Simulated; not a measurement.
# CaSe (Fm-3m): from the cell to its phonons, part 2 of 3

How does CaSe (Fm-3m) vibrate, and is this structure a minimum?

DFT PBE, scalar-relativistic, plane waves, PAW.

So far. Step 3 (Tight relaxation): The forces vanish by symmetry and the pressure is 0.005 GPa, within the tolerances set. The cell now holds 26.44 Å³/atom. The relaxed cell has a = 5.958 Å (conventional setting).

The database entry behind the starting cell differs from later determinations by our own check (0.1 to 0.3 % short, probably kX units), so it need not match the best structure at ambient conditions.

## Step 4: Zone-centre response

The zone centre comes first: it holds the modes that light can see, as far as symmetry allows. The response to a homogeneous field gives the Born charges and the dielectric tensor.

File input.yaml:

```yaml
crystal:
  lattice:
    - [0.0, 2.9789659855, 2.9789659855]
    - [2.9789659855, 0.0, 2.9789659855]
    - [2.9789659855, 2.9789659855, 0.0]
  atoms:
    - { symbol: Ca, position: [0.0, 0.0, 0.0] }
    - { symbol: Se, position: [0.5, 0.5, 0.5] }
kpoints:
  mp_grid: { grid: [8, 8, 8] }
hamiltonian:
  xc: pbe
scf:
  occupations: { method: fixed }
output:
  eigenvalues: true
phonons:
  method: dfpt
  dielectric: true
  rigid_motions: translations
```

Launch:

```sh
> dft run input.yaml --threads 4 --pin off --max-ram 7168MiB --backend cpu --events-out ev --progress --plain --runs-dir out
```

Numbers of over 12 decimals in the logs are rounded to 6 here.

Output:

```text
[...]
Crystal: 2 atoms, lattice volume = 52.872 Å³
Basis set: ecut = 420 eV, 1037 PW (Γ), exchange–correlation on 60×60×60 points (8 copies of the dense FFT grid, shifted against one another)
Bands: 17, of which v1, the nominal top of the filled ones, is band 13 counted from 1 (12 counted from 0)
Symmetry: 48 space group operations
k-points: 59 of 512 (irreducible under 8 space group operations, time reversal used)
[...]
SCF iter   1: F=—  HF=-7290.003169 eV  |F-HF|=—  |Δ(HF+E_count)|=         —  Δρ=5.55e-4  dr2=1.75e-4  ethr=1.77e-3  ⟨swp⟩=4.1  Hψ=4842  notcnv=0  defer=25
[...]
SCF iter   8: F=-7290.003036 eV  HF=-7290.003036 eV  |F-HF|=5.55e-11  |Δ(HF+E_count)|=  1.41e-10  Δρ=2.24e-7  dr2=5.54e-11  ethr=1.00e-12  ⟨swp⟩=7.8  Hψ=5921  notcnv=0
SCF 1 converged in 8 iterations: F = -7290.003036 eV  dr2 = 5.54e-11
[...]
DFPT response loops at Γ: preconditioner auto → none (the input reference at scf.mixing.eps_inf says where Resta's filter doesn't serve); β = 0.50; Broyden in place of MSR1
── the response to a field inside a basis, on 8×8×8 k-points: an SCF that follows is theirs, and a resumed run solves both again ──
Bands: 14, of which v1, the nominal top of the filled ones, is band 13 counted from 1 (12 counted from 0)
k-points: 60 of 512 (irreducible under 12 space group operations)
[...]
Eigensolver: Dense (60 Hₖ)
SCF iter   1: F=—  HF=-7290.000036 eV  |F-HF|=—  |Δ(HF+E_count)|=         —  Δρ=8.09e-5  dr2=7.39e-7  ethr=1.00e-1
[...]
SCF iter   3: F=-7290.000039 eV  HF=-7290.000039 eV  |F-HF|=5.56e-8  |Δ(HF+E_count)|=   8.44e-7  Δρ=1.19e-5  dr2=3.70e-8  ethr=7.83e-10
SCF 1 converged in 3 iterations: F = -7290.000039 eV  dr2 = 3.70e-8
[...]
SCF converged after 8 iterations
Free energy (F): -7290.003036 eV
[...]
Internal energy: -7290.003036 eV  (E = F + TS)
E sigma→0 (E₀):  -7290.003036 eV
Fermi energy:    6.830703 eV
[...]
--- Band table (eV; the first three rows and the last of 59) ---
  k-point 0: bands = [... 9 lower, -4.8930, 6.8307, 6.8307, 6.8307, 10.0626, 10.5482, 10.5482, 10.5482]
  k-point 1: bands = [... 9 lower, -4.8058, 6.0814, 6.6029, 6.6029, 10.4119, 10.7529, 10.7529, 11.0667]
  k-point 2: bands = [... 9 lower, -4.5847, 4.8773, 6.1620, 6.1620, 10.5422, 11.2532, 11.2532, 12.4398]
  k-point 58: bands = [... 9 lower, -4.2590, 4.9013, 4.9013, 5.2077, 11.2148, 11.2148, 12.0196, 12.4833]
--- Phonons (Γ-DFPT): 2 representative perturbations + reference, on 59 of 512 k-points (Σ response iterations 6) ---
  k mesh reduced under 8 symmetry operations, with k and −k counted as one. Each operation leaves every solved perturbation unchanged. A smaller set is not considered because the run solves the response to a homogeneous field
  ASR residual: 1.354e-4 → 0.000e0 eV/Å²; symmetrization residual: 5.182e-6 eV/Å²
  ASR residual per site (eV/Å²): 1.33e-4 1.35e-4
  Γ frequencies (cm⁻¹): 0.00 0.00 0.00 169.19 169.19 169.19
  ε∞ (high-frequency dielectric tensor):
        5.623743     0.000000     0.000000
        0.000000     5.623743     0.000000
        0.000000     0.000000     5.623743
  ε⁰ (static dielectric tensor: ions relaxed, cell fixed):
       12.539766    -0.000000     0.000000
       -0.000000    12.539766    -0.000000
        0.000000    -0.000000    12.539766
  ε⁰ − ε∞ (ionic part):
        6.916023    -0.000000     0.000000
       -0.000000     6.916023    -0.000000
        0.000000    -0.000000     6.916023
  softest optical mode at Γ: 169.19 cm⁻¹; the repairs (sum rule, projections) moved no ω² at Γ by more than (1.06 cm⁻¹)²
  Born effective charges Z* (e; rows j = field, columns β = displacement):
    site 0:
         2.37812   -0.00000   -0.00000
        -0.00000    2.37812    0.00000
         0.00000    0.00000    2.37812
    site 1:
        -2.37812    0.00000    0.00000
         0.00000   -2.37812   -0.00000
        -0.00000   -0.00000   -2.37812
  Z* charge neutrality: 5.546e-4 e pre-enforcement
  solved inside a basis spanned on kpoints, on 8×8×8 k-points, its susceptibility summed on 12×12×12: ε∞ is read to err by 1.5e-2, Z* by 1.7e-2 e (field_mesh: kpoints solves on kpoints); Z* is corrected for what the basis lacks
  optical modes at Γ without the LO–TO term, one row a degenerate level:
      ω (cm⁻¹)  modes    IR ((D/Å)²/amu)
        169.19      3            14.7232
  optical modes at Γ + LO–TO along q̂ = [1.0000, 0.0000, 0.0000]:
      ω (cm⁻¹)  modes    IR ((D/Å)²/amu)
        169.19      2             9.8155
        252.65      1             4.9077
  optical modes at Γ + LO–TO along q̂ = [0.0000, 1.0000, 0.0000]:
      ω (cm⁻¹)  modes    IR ((D/Å)²/amu)
        169.19      2             9.8155
        252.65      1             4.9077
  optical modes at Γ + LO–TO along q̂ = [0.0000, 0.0000, 1.0000]:
      ω (cm⁻¹)  modes    IR ((D/Å)²/amu)
        169.19      2             9.8155
        252.65      1             4.9077
```

Elapsed: 17 s, on 4 threads of Arm Neoverse V1, shared host; peak memory 0.55 GiB; 64 s of CPU time.

Reading the cycles: dr2 is the Hartree energy of the density residual (eV), the measure of convergence; HF is the Harris–Foulkes estimate of the energy, which meets the free energy F at convergence.

This step gave:

| Item | Value |
| --- | --- |
| sum-rule residual before enforcement | 1.35e-4 eV/Å² |
| miss of the charge sum rule | 5.55e-4 e |
| estimated error of the dielectric tensor | 0.01453 |
| estimated error of the Born charges | 0.01713 e |
| point group | m-3m |
| highest optical mode at the zone centre (no LO-TO term) | 169.2 cm⁻¹ |
| lowest optical zone-centre mode | 169.2 cm⁻¹ |
| mean high-frequency dielectric constant | 5.624 |
| largest Born charge (third of the trace) | 2.378 e |
| mean static dielectric constant | 12.54 |
| top of the zone-centre spectrum with the field | 252.7 cm⁻¹ |

Without the LO-TO term. Patterns of degenerate modes are one choice out of their space. The modes at Γ (shares of kinetic energy by element, %):

```csv
mode,frequency (cm⁻¹),symmetry,Ca %,Se %
1,0.0,acoustic,34,66
2,0.0,acoustic,34,66
3,0.0,acoustic,34,66
4,169.2,T1u,66,34
5,169.2,T1u,66,34
6,169.2,T1u,66,34
```

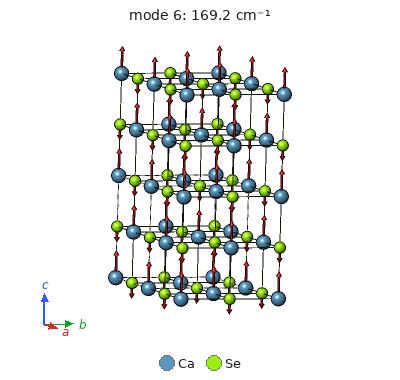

Displacement patterns of mode 6 at Γ; arrows are exaggerated. 2×1×2 conventional cells are drawn. Some periodic images of atoms are drawn too.

Optical modes at the zone centre, without and with the macroscopic field of the longitudinal modes; each column is sorted by frequency, so a row need not hold one and the same mode. Modes with and without the field, by row:

| rank among optical modes | no field (cm⁻¹) | q along (1, 0, 0) (cm⁻¹) |
| --- | --- | --- |
| 1 | 169.2 | 169.2 |
| 2 | 169.2 | 169.2 |
| 3 | 169.2 | 252.7 |

Born charge (rows field, columns displacement) (e), principal values of the symmetric part by kind of site:

```csv
atom,atoms with these values,low,middle,high,mean
Ca1,1,2.38,2.38,2.38,2.38
Se2,1,-2.38,-2.38,-2.38,-2.38
```

In full for Se2:

```
-2.38  0.00  0.00
 0.00 -2.38  0.00
 0.00  0.00 -2.38
```

High-frequency dielectric tensor:

```
5.62 0.00 0.00
0.00 5.62 0.00
0.00 0.00 5.62
```

Static dielectric tensor (ions relaxed, fixed cell):

```
12.54  0.00  0.00
 0.00 12.54  0.00
 0.00  0.00 12.54
```

Transverse modes. Lines of the infrared spectrum (strongest = 100):

```csv
position (cm⁻¹),label,relative intensity
169,T1u,100
```

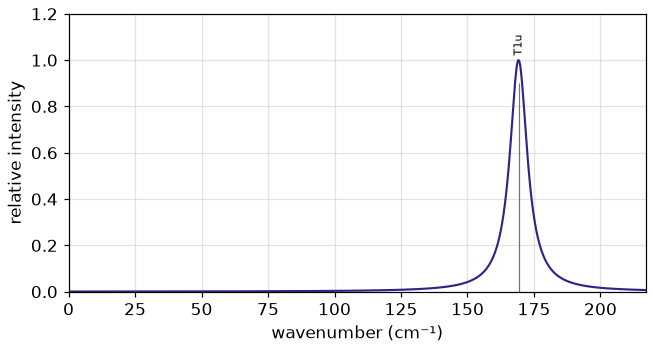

The infrared spectrum, broadened with Lorentzians of width 8 cm⁻¹; bars mark the lines.

Before it was imposed, the acoustic sum rule was missed by 1.4e-4 eV/Å² and the charge sum rule by 5.5e-4 e. Small misses are needed for a sound result but don't prove that mesh and cutoff are converged. The lowest optical mode is real, 169 cm⁻¹.

## Step 5: Phonons on a q mesh

Stability and thermal properties need the whole zone. Linear response on a 4×4×4 q mesh gives force constants as far as a supercell of that size would, and the tensors from the zone-centre run are typed in so that the long-range dipole term is interpolated apart.

input.yaml, the sections that differ from step 4:

```yaml
phonons:
  method: dfpt
  qmesh: [4, 4, 4]
  temperatures: { t_max: 1000, t_step: 50 }
  qpath:
    path:
      - [[0.0, 0.0, 0.0], [0.5, 0.0, 0.5], [0.625, 0.25, 0.625]]
      - [[0.375, 0.375, 0.75], [0.0, 0.0, 0.0], [0.5, 0.5, 0.5], [0.5, 0.25, 0.75], [0.5, 0.0, 0.5]]
    npoints: 10
  non_analytic_term:
    high_frequency_dielectric_tensor: [[5.6237, 0.0, 0.0], [0.0, 5.6237, 0.0], [0.0, 0.0, 5.6237]]
    born_effective_charges:
      - { species: Ca, tensor: [[2.3781, 0.0, 0.0], [0.0, 2.3781, 0.0], [0.0, 0.0, 2.3781]] }
      - { species: Se, tensor: [[-2.3781, 0.0, 0.0], [0.0, -2.3781, 0.0], [0.0, 0.0, -2.3781]] }
    source: "zone-centre run at this cell"
# crystal, kpoints, hamiltonian, scf, output: as in step 4
```

Output:

```text
[...]
Crystal: 2 atoms, lattice volume = 52.872 Å³
Basis set: ecut = 420 eV, 1037 PW (Γ), exchange–correlation on 60×60×60 points (8 copies of the dense FFT grid, shifted against one another)
Bands: 17, of which v1, the nominal top of the filled ones, is band 13 counted from 1 (12 counted from 0)
Symmetry: 48 space group operations
k-points: 29 of 512
[...]
SCF iter   1: F=—  HF=-7290.003232 eV  |F-HF|=—  |Δ(HF+E_count)|=         —  Δρ=5.42e-4  dr2=1.56e-4  ethr=1.77e-3  ⟨swp⟩=4.1  Hψ=2372  notcnv=0  defer=12
[...]
SCF iter   9: F=-7290.003036 eV  HF=-7290.003036 eV  |F-HF|=1.82e-12  |Δ(HF+E_count)|=  5.91e-11  Δρ=4.78e-8  dr2=2.15e-12  ethr=1.00e-12  ⟨swp⟩=5.5  Hψ=2965  notcnv=0
SCF 1 converged in 9 iterations: F = -7290.003036 eV  dr2 = 2.15e-12
[...]
NSCF: frozen V_eff on 29 k-points
[...]
DFPT response loops at q = (0, 0, 0) (fractional): preconditioner auto → none (the input reference at scf.mixing.eps_inf says where Resta's filter doesn't serve); β = 0.50; Broyden in place of MSR1
[...]
SCF converged after 9 iterations
Free energy (F): -7290.003036 eV
[...]
Internal energy: -7290.003036 eV  (E = F + TS)
E sigma→0 (E₀):  -7290.003036 eV
Fermi energy:    6.830707 eV
[...]
--- Band table (eV; the first three rows and the last of 29) ---
  k-point 0: bands = [... 9 lower, -4.8930, 6.8307, 6.8307, 6.8307, 10.0626, 10.5482, 10.5482, 10.5482]
  k-point 1: bands = [... 9 lower, -4.8058, 6.0814, 6.6029, 6.6029, 10.4119, 10.7529, 10.7529, 11.0667]
  k-point 2: bands = [... 9 lower, -4.5847, 4.8773, 6.1620, 6.1620, 10.5422, 11.2532, 11.2532, 12.4398]
  k-point 28: bands = [... 9 lower, -4.2590, 4.9013, 4.9013, 5.2077, 11.2148, 11.2148, 12.0196, 12.4833]
--- Phonons (Γ-DFPT): 2 representative perturbations + reference (Σ response iterations 6) ---
  ASR residual: 4.383e-5 → 0.000e0 eV/Å²; symmetrization residual: 3.431e-6 eV/Å²
  ASR residual per site (eV/Å²): 1.71e-5 4.38e-5
  Γ frequencies (cm⁻¹): 0.00 0.00 0.00 169.19 169.19 169.19
--- Phonons (arbitrary-q DFPT): 8 irreducible q on the 4×4×4 mesh ---
  q = [0.0000, 0.0000, 0.0000] (star 1, of the zone-centre solve; hermiticity 2.45e-6, symmetrization 9.30e-12): -0.00 -0.00 0.00 169.19 169.19 169.19
  q = [0.0000, 0.0000, 0.2500] (star 8, 2 solved perturbations on 288 of 512 k-point pairs; hermiticity 1.47e-6, symmetrization 2.93e-12): 71.99 71.99 105.56 162.39 162.39 250.80
[...]
q = [0.0000, 0.2500, 0.2500] (star 6, 4 solved perturbations in 528 linear systems a pass and spin channel, the states on 164 of 512 k-point pairs; hermiticity 1.20e-6, symmetrization 2.95e-13): 61.90 61.90 126.54 172.60 172.60 204.61
[...]
sum rule: each row above includes the acoustic sum rule's correction from the zone centre's row sums; it moved no ω² by more than (0.39 cm⁻¹)²
  mesh force constants: q→R imaginary residual 3.66e-18; ASR residual 4.383e-5 → 0.000e0 eV/Å²; symmetrization residual 3.553e-15 eV/Å²
  interpolated dispersion: 63 rows × 6 modes
  density of states and harmonic sums: on the 20×20×20 q-mesh, interpolated from the force constants of a 4×4×4 supercell (with the dipole–dipole term of supplied tensors)
  largest difference from the sums on the solved wave vectors: F 1.23e-2 eV, S 1.63e-5 and C_V 4.00e-6 eV/K
  zero-point energy: 0.053440 eV/cell   skipped modes (ω ≤ 0): 3   left out of the sums: 6.25e-5 of the cell's modes: C_V's classical limit lies that fraction below 3 k_B per atom; for a crystal, a wire or a layer, F and S can be off by more, and a phonons.interpolated_qmesh denser along its periods is the remedy for the sampling
```

Wall time 1.8 min (4 threads); peak memory 1.3 GiB; 6.9 min of CPU time.

Numbers from this step:

```yaml
sum_rule_residual_before_enforcement: 4.38e-5 eV/Å²
lowest_frequency_on_the_path: 0 cm⁻¹
highest_frequency_on_the_path_or_at_a_solved_wavevector: 252.6 cm⁻¹
mean_frequency: 143.7 cm⁻¹
debye_temperature_second_moment: 280 K
logarithmic_mean_frequency: 135.6 cm⁻¹
lowest_mode_on_the_q_mesh_acoustic_modes_at_gamma_apart: 61.9 cm⁻¹
zero_point_energy_per_atom: 26.72 meV
heat_capacity_at_300_k: 23.89 J/(mol atoms K)
vibrational_entropy_at_300_k: 36.21 J/(mol atoms K)
```

Frequencies (cm⁻¹) solved at each irreducible wavevector; negative means imaginary. Frequencies by wavevector, by row:

```
q in reciprocal lattice units  star  mode 1  mode 2  mode 3  mode 4  mode 5  mode 6
                        0 0 0     1       0       0       0   169.2   169.2   169.2
                     0 0 0.25     8      72      72   105.6   162.4   162.4   250.8
                     0 0 -0.5     4   114.3   114.3     145     145   153.8   246.8
                  0 0.25 0.25     6    61.9    61.9   126.5   172.6   172.6   204.6
                  0 0.25 -0.5    24    95.6     116   126.5   162.8   171.1   206.4
                 0 0.25 -0.25    12    91.1   113.1   141.8   144.8   177.2   217.4
                  0 -0.5 -0.5     3    81.7    81.7   121.3   174.6   174.6   184.6
              0.25 -0.5 -0.25     6   107.1   107.1   129.7   173.1   180.4   180.4
```

Interpolated from a 4×4×4 q mesh, with the LO-TO term (at Γ the limit along the path; where Γ stands inside the path, tables give the limit on arrival). Phonon branches along the path, in cm⁻¹:

```csv
point,branch 1,branch 2,branch 3,branch 4,branch 5,branch 6
Γ,0,0,0,169,169,253
X,82,82,121,175,175,185
U,99,115,123,164,182,191
jump to K,99,115,123,164,182,191
Γ,0,0,0,169,169,253
L,114,114,145,145,154,247
W,107,107,130,173,180,180
X,82,82,121,175,175,185
```

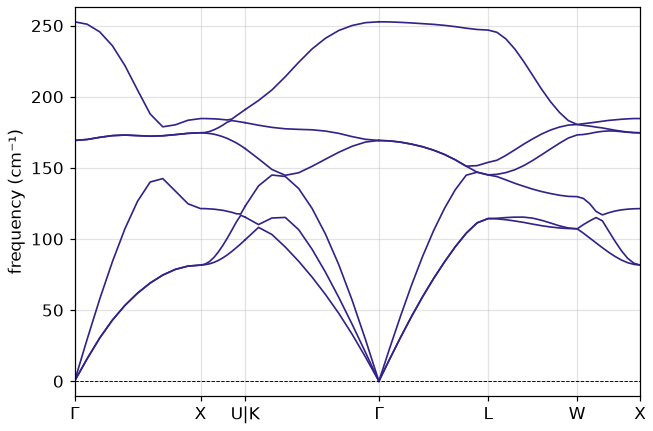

Phonon branches along the path.

The phonon density of states has structure finer than the step of the table below, so its rows give means over 20 cm⁻¹, whole bins alone (the curve runs from 1 to 253 cm⁻¹). Peaks (cm⁻¹: height): 115.0: 0.0894, 135.0: 0.0623, 173.0: 0.108.

Tetrahedra on a 20×20×20 mesh, mean over bins of 2 cm-1. Interpolated from a 4×4×4 q mesh. Table of phonon density of states by wavenumber; means over each step:

```
wavenumber (cm⁻¹)  phonon density of states (1/cm⁻¹/cell)
               20                                  6.0e-4
               40                                 0.00291
               60                                 0.00875
               80                                  0.0249
              100                                  0.0420
              120                                  0.0434
              140                                  0.0329
              160                                  0.0536
              180                                  0.0492
              200                                  0.0149
              220                                  0.0133
              240                                  0.0129
```

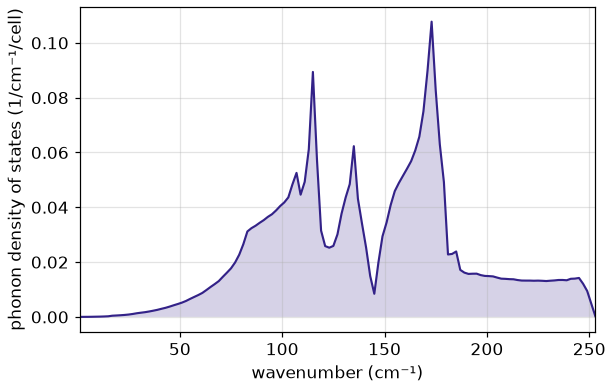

Phonon density of states, plotted against wavenumber.

The partial phonon density of states has structure finer than the step of the table below, so its rows give means over 10 cm⁻¹, whole bins alone (the curve runs from -10 to 270 cm⁻¹). Peaks (cm⁻¹: height): Ca 173.2: 0.0646; Se 115.1: 0.0577, 132.7: 0.0394, 173.2: 0.0271.

Phonopy on the run's constants, 17x17x17 mesh, Gaussian sigma 2.0 cm-1. Interpolated from a 4×4×4 q mesh. The partial phonon density of states by wavenumber; means over each step; values in 1/cm⁻¹/cell:

| wavenumber (cm⁻¹) | Ca | Se |
| --- | --- | --- |
| 0 | 1.9e-5 | 4.1e-5 |
| 10 | 1.2e-5 | 2.3e-5 |
| 20 | 2.1e-4 | 4.2e-4 |
| 30 | 5.6e-4 | 0.00115 |
| 40 | 7.9e-4 | 0.00167 |
| 50 | 0.00170 | 0.00366 |
| 60 | 0.00267 | 0.00594 |
| 70 | 0.00430 | 0.00991 |
| 80 | 0.00721 | 0.0174 |
| 90 | 0.00961 | 0.0255 |
| 100 | 0.00982 | 0.0310 |
| 110 | 0.00909 | 0.0445 |
| 120 | 0.00619 | 0.0360 |
| 130 | 0.00764 | 0.0314 |
| 140 | 0.00897 | 0.0227 |
| 150 | 0.0231 | 0.00811 |
| 160 | 0.0372 | 0.0153 |
| 170 | 0.0555 | 0.0233 |
| 180 | 0.0330 | 0.0120 |
| 190 | 0.0149 | 0.00205 |
| 200 | 0.0138 | 0.00102 |
| 210 | 0.0125 | 8.7e-4 |
| 220 | 0.0120 | 0.00110 |
| 230 | 0.0117 | 0.00146 |
| 240 | 0.0117 | 0.00195 |
| 250 | 0.00583 | 0.00156 |
| 260 | 5.8e-5 | 2.5e-5 |

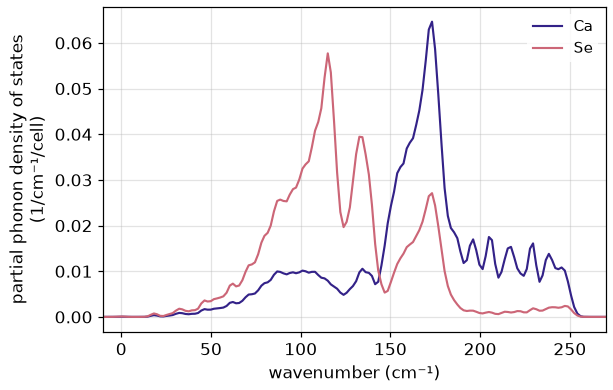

Partial phonon density of states, plotted against wavenumber.

Second derivatives of the energy by pair, one row for each kind of neighbour of each atom listed. Each entry sums the pair over the periodic images of the supercell that the q mesh stands for, and in a polar crystal it holds the long-range dipole part too. Force constants by pair, by row:

```csv
atom,neighbour,distance (Å),third of the trace (eV/Å²),along the pair's line (eV/Å²)
Ca1,itself,0,4.295,–
Ca1,Se,2.979,-0.608,-1.169
Ca1,Ca,4.213,-0.0076,-0.5465
Ca1,Se,5.16,-0.0187,0.1353
Ca1,Ca,5.958,-0.1246,-0.3363
Ca1,Se,6.661,0.0227,0.1319
Ca1,Ca,7.297,-0.0087,-0.0712
Se2,itself,0,4.696,–
Se2,Ca,2.979,-0.608,-1.169
Se2,Se,4.213,-0.0694,-0.4673
Se2,Ca,5.16,-0.0187,0.1353
Se2,Se,5.958,-0.0557,-0.2275
Se2,Ca,6.661,0.0227,0.1319
Se2,Se,7.297,-0.0097,-0.064
```

Harmonic thermodynamic functions per atom, from the density of states. Interpolated from a 4×4×4 q mesh. Thermodynamic functions, by row:

| T (K) | F_vib (meV/atom) | S (J/mol-atom/K) | C_V (J/mol-atom/K) |
| --- | --- | --- | --- |
| 0 | 26.72 | 0 | 0 |
| 50 | 26.24 | 3.481 | 8.186 |
| 100 | 22.11 | 12.51 | 17.55 |
| 200 | 1.22 | 26.74 | 22.68 |
| 300 | -31.69 | 36.21 | 23.89 |
| 400 | -72.97 | 43.15 | 24.34 |
| 500 | -120.6 | 48.61 | 24.55 |
| 600 | -173.4 | 53.1 | 24.67 |
| 700 | -230.4 | 56.91 | 24.74 |
| 800 | -291.2 | 60.21 | 24.79 |
| 900 | -355.1 | 63.13 | 24.82 |
| 1000 | -421.9 | 65.75 | 24.84 |

Harmonic mean-square displacement, third of the trace. Interpolated from a 4×4×4 q mesh. Mean square displacements, by row:

| T (K) | Ca1 U_eq (Å²) | Se2 U_eq (Å²) |
| --- | --- | --- |
| 0 | 0.00283 | 0.00194 |
| 100 | 0.00415 | 0.00336 |
| 300 | 0.01001 | 0.00878 |
| 600 | 0.01953 | 0.0173 |

Symmetry leaves 8 wavevectors to solve. The lowest mode among them, the acoustic zeros apart, lies at q = (0, 0.25, 0.25) and is real, 61.9 cm⁻¹.

(Continued in part 3 of 3.)

[Logs are printed without paths, hosts, clocks, repeated set-up lines and the standing remarks that a program may print on its own settings, such as how far it seeks lower states.]

[Hosts, paths, dates, database ids (printed as entryN), source tags and the programs' standing remarks are cut or masked in the printed files.]
